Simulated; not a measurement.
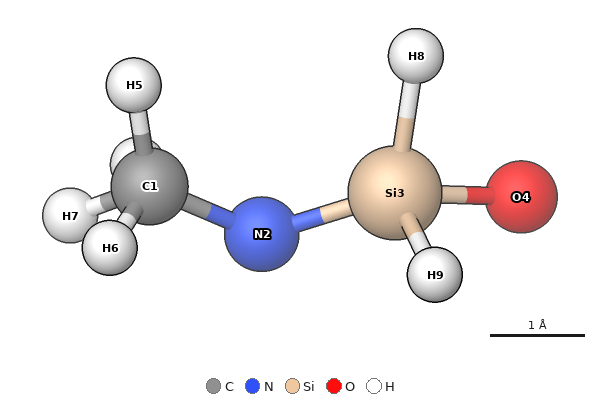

The structure (ball-and-stick view, seen on its broad side; atoms are numbered from 1 in the order of the input).

**CH6NOSi (charge −1): single-point calculation**

The run: single-point calculation of CH6NOSi, charge −1. Method and program: RKS LC-wPBE/def2-SVP.

Some settings of this run were made unusual or wrong on purpose. The geometry was changed on purpose from one at this level: PBE0-D4/def2-TZVP. Figures and captions count atoms from 1; the log counts them from 0 in places.

Input
```yaml
crystal:
  periodic: [false, false, false]
  atoms:
    - {symbol: C, position_ang: [0.599259, 1.491924, -0.002592]}
    - {symbol: N, position_ang: [0.625454, 0.085135, -0.261902]}
    - {symbol: Si, position_ang: [-0.532194, -0.867429, 0.144705]}
    - {symbol: O, position_ang: [-0.499693, -2.411097, 0.395976]}
    - {symbol: H, position_ang: [0.051579, 2.061552, 0.899371]}
    - {symbol: H, position_ang: [0.270773, 2.096397, -0.859325]}
    - {symbol: H, position_ang: [1.542886, 1.920976, -0.219026]}
    - {symbol: H, position_ang: [-1.341285, -0.572104, 1.442469]}
    - {symbol: H, position_ang: [-1.553647, -0.871927, -0.959689]}
    - {symbol: H, position_ang: [0.899259, 1.491924, 0.297408]}
basis:
  gaussian: {orbitals: def2-SVP}
total_charge: -1
hamiltonian: {xc: {name: LC-wPBE}}
output: {forces: true}
```

Launch command:
```bash
dft run in.yaml --threads 4 --pin off --events-out ev --progress --plain --max-ram 10444MiB
```

The program's output
```
Functional definition: LC-wPBE
  name "LC-wPBE"
  cite "Vydrov & Scuseria, J. Chem. Phys. 125, 234109 (2006) doi:10.1063/1.2409292"
  cite "Heyd & Scuseria, J. Chem. Phys. 120, 7274 (2004) doi:10.1063/1.1668634"
  cite "Ernzerhof & Perdew, J. Chem. Phys. 109, 3313 (1998) doi:10.1063/1.476928"
  cite "Perdew, Burke & Ernzerhof, Phys. Rev. Lett. 77, 3865 (1996) doi:10.1103/PhysRevLett.77.3865"
  parent pbe
  parameter omega = 0.4/bohr
  exchange = pbe_x_sr(omega) + exact_x_lr(omega)
  correlation = pbe_c
1017 factors; their error is unknown
342 factors; integrals over basis functions are off by at most 1.8e-5 eV
mean field evaluation 1: about -12481.6208 eV, gradient 5.5e1 eV
mean field evaluation 2: about -12441.9417 eV, gradient 1.2e2 eV
mean field evaluation 4: about -12487.6719 eV, gradient 1.5e1 eV
mean field evaluation 8: about -12488.3761 eV, gradient 2.8e-1 eV
mean field evaluation 16: about -12488.3126 eV, gradient 2.2e-3 eV
mean field -12488.31261439 eV, -458.9370236963 hartree, gradient 1.7e-5 eV, S^2 0.000000; 0 other end points of the search recorded, 0 dependent functions left out
the calculation of the forces begins
reference -12488.31261439 eV, -458.9370236966 hartree; 21, 21 occupied and 69, 69 virtual orbitals, 1017 factors
Total energy: -12488.31261439 eV, -458.9370236966 hartree
Atom 0 at     0.599259     1.491924    -0.002592 Å, force  -189.714664    -0.766748  -189.455328 eV/Å
Atom 1 at     0.625454     0.085135    -0.261902 Å, force     5.093470     6.503227    -0.513400 eV/Å
Atom 2 at    -0.532194    -0.867429     0.144705 Å, force    -5.972028    -6.637713     1.812725 eV/Å
Atom 3 at    -0.499693    -2.411097     0.395976 Å, force     1.561380    -1.008161     0.042393 eV/Å
Atom 4 at     0.051579     2.061552     0.899371 Å, force     0.032987    -0.991503    -1.710586 eV/Å
Atom 5 at     0.270773     2.096397    -0.859325 Å, force    -0.355231     0.251027     0.598680 eV/Å
Atom 6 at     1.542886     1.920976    -0.219026 Å, force     0.969996     0.914444    -1.281073 eV/Å
Atom 7 at    -1.341285    -0.572104     1.442469 Å, force     0.060876     1.961940     0.164572 eV/Å
Atom 8 at    -1.553647    -0.871927    -0.959689 Å, force    -0.980884     1.220172    -0.880784 eV/Å
Atom 9 at     0.899259     1.491924     0.297408 Å, force   189.304099    -1.446685   191.222800 eV/Å
Dipole moment:     0.992896     2.575384    -0.152833 e Å
```

Outcome

| quantity | value |
| --- | --- |
| outcome | converged |
| total energy | −12488.3126 eV |
| SCF solution under orbital rotations | stable |
| largest force (length of the vector) | 269.080 eV/Å |
| hardware | 4 threads of Arm Neoverse V2, 23 GiB of memory available, shared host |
| wall time | 0.95 s (CPU time 3.2 s) |
| peak memory | 0.43 GiB |

A setting was made wrong on purpose: two atoms are placed far too close. The run converged all the same; its numbers are those of the faulty input and shouldn't be used.
